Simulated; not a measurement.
Ga$_{2}$O$_{3}$: single-point calculation

System: Ga$_{2}$O$_{3}$ (C2/m, 10 atoms in the cell).
Method: DFT PBEsol, scalar-relativistic, plane waves, PAW, no spin polarisation.

The structure derives from a Materials Project entry.

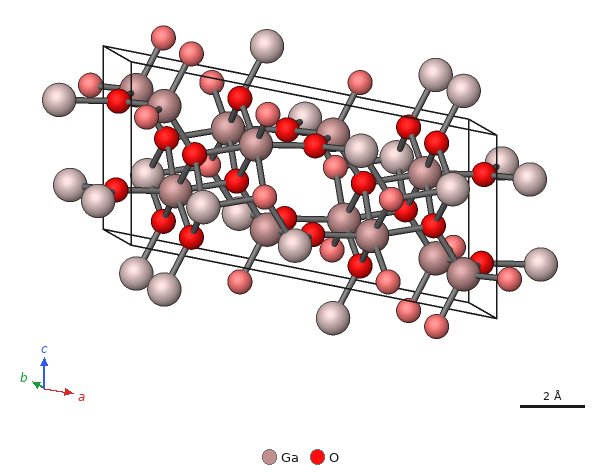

Fig. 1: The structure as given in the input (ball-and-stick view of the cell 2 times as large as that of the calculation, set on its symmetry axes, seen slightly off an axis; neighbours outside the cell are drawn fainter). An atom can appear more than once, as a periodic image.

### Input file
```yaml
crystal:
  lattice:
    - [6.1402367086, -1.5237836756, 0.0]
    - [6.1402367086, 1.5237836756, 0.0]
    - [-1.3841308865, 0.0, 5.6503488592]
  atoms:
    - { symbol: Ga, position: [0.3411617, 0.3411617, 0.68526966] }
    - { symbol: Ga, position: [0.6588383, 0.6588383, 0.31473034] }
    - { symbol: Ga, position: [0.9095256, 0.9095256, 0.205214] }
    - { symbol: Ga, position: [0.0904744, 0.0904744, 0.794786] }
    - { symbol: O, position: [0.50353087, 0.50353087, 0.74333591] }
    - { symbol: O, position: [0.49646913, 0.49646913, 0.25666409] }
    - { symbol: O, position: [0.82662894, 0.82662894, 0.43676984] }
    - { symbol: O, position: [0.17337106, 0.17337106, 0.56323016] }
    - { symbol: O, position: [0.16450498, 0.16450498, 0.10915408] }
    - { symbol: O, position: [0.83549502, 0.83549502, 0.89084592] }
basis:
  ecutwfc: 420
kpoints:
  mp_grid: { grid: [6, 6, 4] }
hamiltonian:
  xc: pbesol
scf:
  occupations: { method: gaussian, width: 0.1 }
output:
  forces: true
  stress: true
  eigenvalues: true
```

Machine: 8 threads of AMD EPYC (Zen 4), 24 GiB of memory available, shared host.

Launch command:
```bash
dft run input.yaml --threads 8 --pin off --max-ram 16384MiB --backend cpu --events-out ev --progress --plain --runs-dir out
```

### Log
```
basis.fft_grid_basis auto: the FFT boxes are laid along the combinations [[1, -1, 0], [0, 1, 0], [0, 0, 1]] of the cell's own vectors, 3.048, 6.326 and 5.817 Å long. The dense box has 24×45×40 points. Along the cell's own vectors, as sized, it would have 45×45×40, 1.88 times as many. Of the 4 symmetry operations that the crystal satisfies within crystal.symmetry.tolerance (time reversal apart; of a slab, those that keep its plane) the dense box along the cell's own vectors carries 4, and the one as laid loses 2 of those. basis.fft_grid_basis: typed keeps the cell's own vectors: state it where this run's energies or levels are differenced outside the engine with another run's, or held beside a run that keeps those vectors.
Engine: dft, x86_64-unknown-linux-gnu
Pseudopotentials: kind: paw
Pseudopotential: Ga, paw, valence charge 13, recommended cutoff 420 eV (normal), Ga.paw
Pseudopotential: O, paw, valence charge 6, recommended cutoff 420 eV (normal), O.paw
Functional definition: PBEsol
  exchange = pbesol_x
  correlation = pbesol_c
Crystal: 10 atoms, lattice volume = 105.734 Å³
Basis set: ecut = 420 eV, 2047 PW (Γ), FFT grids on a1−a2, a2, a3, exchange–correlation on 48×90×80 points (8 copies of the dense FFT grid, shifted against one another)
Bands: 54, of which v1, the nominal top of the filled ones, is band 44 counted from 1 (43 counted from 0)
Symmetry: 4 space group operations
Space group: C2/m (ITA 12), of the structure as read, at distance tolerance 4.7e-5 Å
k-points: 47 of 144
Non-local potential: Ga, projectors of the file, l = 0: 2, l = 1: 2, l = 2: 3, l = 3: 1
Non-local potential: O, projectors of the file, l = 0: 2, l = 1: 2, l = 2: 1
PAW form: soft (Blöchl's): semilocal exchange-correlation on the pseudo side does not see the compensation charge
PAW frozen core: Ga, regenerated for the run's functional, and the local potential with it (the file was generated under x = pbe(κ = 0.804, μ = 0.2195149727645171), c = pbe(β = 0.06672455060314922))
PAW frozen core: O, regenerated for the run's functional, and the local potential with it (the file was generated under x = pbe(κ = 0.804, μ = 0.2195149727645171), c = pbe(β = 0.06672455060314922))
PAW one-centre angular grid: Ga, 590 points (default); XC on 64 Gauss nodes
PAW one-centre angular grid: O, 110 points (default); XC on 64 Gauss nodes
Initial density: superposition of atomic densities (neutral atoms: chi_scale 0, normalization atom), corrected by the library's trained network
Initial wavefunctions: pseudopotential atomic-orbital guess
Functional: x = pbesol(κ = 0.804, μ = 0.12345679012345678), c = pbesol(β = 0.046)
SCF iter   1: F=—  HF=-18341.888766 eV  |F-HF|=—  |Δ(HF+E_count)|=         —  Δρ=1.63e-2  dr2=2.18e-1  ethr=1.77e-3  ⟨swp⟩=5.9  Hψ=9296  notcnv=0  defer=24
preconditioner: auto → Resta (q_TF=auto, 2.646 Å⁻¹)  ε∞=4.7  [insulator: Δε(μ)=2.078 eV  Ē_g=17.563 eV  σ=0.100 eV  W_gap=1.00  n_scr=34 (ndim 8)  ℏωp=33.9 eV  f_vac=0.015  D(μ)=0.00/eV (n_scr^D=0)  ε∞_Penn≈4.7]
SCF iter   2: F=—  HF=-18341.825456 eV  |F-HF|=—  |Δ(HF+E_count)|=   6.33e-2  Δρ=2.11e-3  dr2=2.60e-3  ethr=2.48e-4  ⟨swp⟩=2.0  Hψ=3883  notcnv=0  defer=188
SCF iter   3: F=—  HF=-18341.825559 eV  |F-HF|=—  |Δ(HF+E_count)|=   1.03e-4  Δρ=1.11e-3  dr2=8.57e-4  ethr=2.96e-6  ⟨swp⟩=2.2  Hψ=3695  notcnv=0  defer=96
automatic band count: iteration 3 solves 52 bands in place of 54: the levels show a gap, and the empty bands left out lie too high to hold charge; the band table lists the bands solved (type scf.n_extra_bands for more)
SCF iter   4: F=—  HF=-18341.825751 eV  |F-HF|=—  |Δ(HF+E_count)|=   1.93e-4  Δρ=4.32e-4  dr2=1.56e-4  ethr=9.74e-7  ⟨swp⟩=2.4  Hψ=4537  notcnv=0  defer=96
SCF iter   5: F=—  HF=-18341.825695 eV  |F-HF|=—  |Δ(HF+E_count)|=   5.63e-5  Δρ=1.11e-4  dr2=1.20e-5  ethr=1.77e-7  ⟨swp⟩=2.0  Hψ=4132  notcnv=0  defer=96
SCF iter   6: F=—  HF=-18341.825765 eV  |F-HF|=—  |Δ(HF+E_count)|=   6.99e-5  Δρ=1.99e-5  dr2=3.19e-7  ethr=1.37e-8  ⟨swp⟩=2.0  Hψ=4416  notcnv=0  defer=96
SCF iter   7: F=-18341.825765 eV  HF=-18341.825765 eV  |F-HF|=3.02e-8  |Δ(HF+E_count)|=   3.63e-8  Δρ=4.84e-6  dr2=1.97e-8  ethr=1.14e-10  ⟨swp⟩=7.6  Hψ=10021  notcnv=0
SCF 1 converged in 7 iterations: F = -18341.825765 eV  dr2 = 1.97e-8
  greatest PAW one-centre occupation: 0.998 electrons in one spin orbital (limit 2), on the Ga atom at site 1 (counted from 0), in its partial waves of l = 2
```

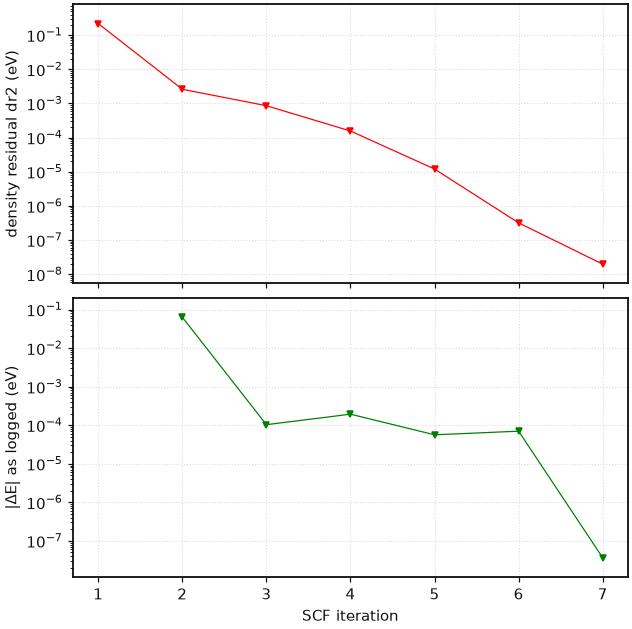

Fig. 2: Convergence of the self-consistent field: density residual dr2 and size of the energy change against the SCF iteration. The residual falls at every step.

```
SCF converged after 7 iterations
Free energy (F): -18341.825765 eV
Harris-Foulkes:  -18341.825765 eV  (|F-HF|=3.02e-8)
Internal energy: -18341.825765 eV  (E = F + TS)
E sigma→0 (E₀):  -18341.825765 eV
Fermi energy:    9.025581 eV
--- Per-component energies (eV) ---
  E_band       = -116.296339
  E_kinetic    = 1515.278872
  E_local      = -9129.056196  (includes V_loc(G=0)·N_el)
  E_nonlocal   = 2026.553901
  E_hartree    = 4089.124482
  E_xc         = -704.464939
  E_vxc        = -786.280852  (∫ρ·V_xc dr)
  E_paw        = -8749.032678  (= ΣΔE_a)
  E_vpaw       = -1921.055459  (= ΣTr[D̂ρ^β])
  E_aug_tail   = 0.014267  (compensation charges beyond the density's cutoff)
  E_ewald      = -7393.907113
  E_core_change = 3.663639  (= ΣΔE_core)
  E_smearing   = -0.000000  (= −TS)
  E_closure    = 0.000000  (closes the sum)
  Σ components = -18341.825765   (vs F -18341.825765, Δ=0.00e0)
--- Forces (eV/Å), atoms counted from 1 ---
  atom   1  Ga     0.02569738    -0.00000000     0.05566788
  atom   2  Ga    -0.02569738     0.00000000    -0.05566788
  atom   3  Ga     0.06673298    -0.00000000    -0.02213634
  atom   4  Ga    -0.06673298     0.00000000     0.02213634
  atom   5  O      0.04221531    -0.00000000     0.00214565
  atom   6  O     -0.04221531     0.00000000    -0.00214565
  atom   7  O     -0.02749351    -0.00000000     0.02411245
  atom   8  O      0.02749351     0.00000000    -0.02411245
  atom   9  O      0.03539054    -0.00000000     0.04427424
  atom  10  O     -0.03539054     0.00000000    -0.04427424
  max |Σ_I F_I| component: 1.39e-17 eV/Å
--- Stress (GPa, compression-positive) ---
       -0.020390       0.000000       0.013113
        0.000000      -0.188806      -0.000000
        0.013113      -0.000000      -0.272741
  P = ⅓ Tr σ = -0.1606 GPa (-1.606 kbar)
--- Band table (eV; the first three rows and the last of 47) ---
  k-point 0: bands = ["-10.9133", "-9.7219", "-9.7111", "-9.6159", "-9.1349", "-9.1206", "-5.0298", "-4.9931", "-4.9878", "-4.9402", "-4.8195", "-4.8095", "-4.8031", "-4.7927", "-4.7407", "-4.6116", "-4.6099", "-4.6037", "-4.5676", "-4.5567", "-4.5364", "-4.5322", "-4.4801", "-4.3887", "-4.2351", "-4.1901", "0.8677", "1.9411", "3.1221", "3.7126", "4.3737", "5.2611", "5.3292", "5.6814", "5.9100", "6.0371", "6.2609", "6.3086", "6.9577", "7.2217", "7.2266", "7.4323", "7.6296", "7.9064", "10.1325", "13.4454", "14.4801", "14.4974", "15.5028", "16.4526", "17.1232", "17.1976"]
  k-point 1: bands = ["-10.8067", "-9.9282", "-9.7161", "-9.5291", "-9.1989", "-9.0770", "-5.0130", "-4.9950", "-4.9894", "-4.9369", "-4.9064", "-4.8378", "-4.7925", "-4.7695", "-4.7308", "-4.6333", "-4.6253", "-4.6060", "-4.6044", "-4.5474", "-4.5343", "-4.5114", "-4.4783", "-4.3532", "-4.3413", "-4.0021", "1.1412", "2.2126", "2.8245", "3.7371", "4.5168", "5.2604", "5.4741", "5.5631", "5.8801", "5.8989", "6.0572", "6.3057", "6.6914", "7.0194", "7.2433", "7.3426", "7.4523", "7.6544", "11.0843", "13.6157", "14.2592", "14.6853", "15.3444", "16.2517", "17.0586", "17.5491"]
  k-point 2: bands = ["-10.6422", "-10.1552", "-9.7235", "-9.4677", "-9.2237", "-9.0814", "-4.9961", "-4.9914", "-4.9830", "-4.9697", "-4.9142", "-4.9043", "-4.7703", "-4.7355", "-4.7347", "-4.6596", "-4.6579", "-4.6182", "-4.5803", "-4.5752", "-4.5326", "-4.4773", "-4.4769", "-4.3975", "-4.3157", "-3.9002", "1.7614", "1.9904", "2.8420", "3.6058", "4.6564", "5.1919", "5.3638", "5.6631", "5.8688", "5.8934", "5.9893", "6.3290", "6.3803", "6.4936", "7.2581", "7.2668", "7.4093", "7.6183", "12.5160", "12.6599", "14.4760", "14.9670", "15.4994", "15.5457", "17.5930", "17.6538"]
  k-point 46: bands = ["-10.5112", "-10.0709", "-9.8958", "-9.5672", "-9.2889", "-9.0108", "-5.0102", "-5.0009", "-4.9995", "-4.9825", "-4.9340", "-4.9317", "-4.8040", "-4.7627", "-4.7448", "-4.7335", "-4.6598", "-4.6560", "-4.5984", "-4.5950", "-4.5307", "-4.5183", "-4.4751", "-4.4417", "-3.9298", "-3.7490", "2.1773", "2.4569", "2.6589", "3.2142", "4.2565", "4.7333", "4.9593", "5.2207", "5.5102", "5.7375", "6.0993", "6.6670", "7.0102", "7.1931", "7.2646", "7.2947", "7.3152", "7.9178", "12.9375", "13.0631", "13.9693", "14.2976", "14.7245", "15.3601", "17.4855", "17.9282"]
```

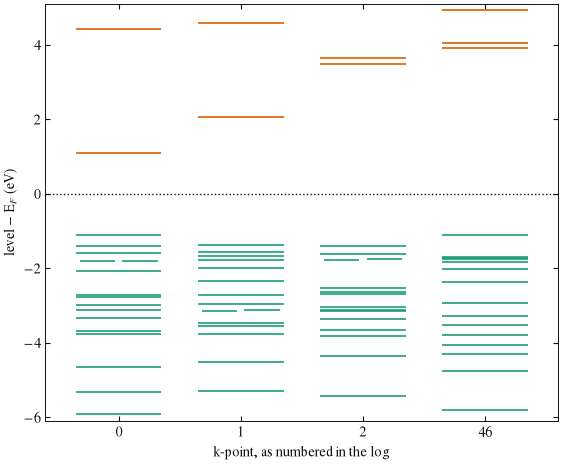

Fig. 3: Kohn–Sham levels near the Fermi level (dotted) at the few k-points that the log prints; levels within 0.02 eV of each other stand side by side. Among these points the highest filled and lowest empty levels are 2.21 eV apart, which is the gap on the mesh.

### Summary

| quantity | value |
| --- | --- |
| outcome | converged |
| space group (tolerance 0.01 Å) | C2/m (12) |
| electrons treated | 88 |
| free energy | −18341.8258 eV |
| Fermi energy | 9.026 eV |
| gap on the k-point mesh | 2.21 eV |
| pressure | −0.16 GPa |
| largest force (length of the vector) | 0.070 eV/Å |
| wall time | 1.3 s (CPU time 8.6 s) |
| peak memory | 0.74 GiB |
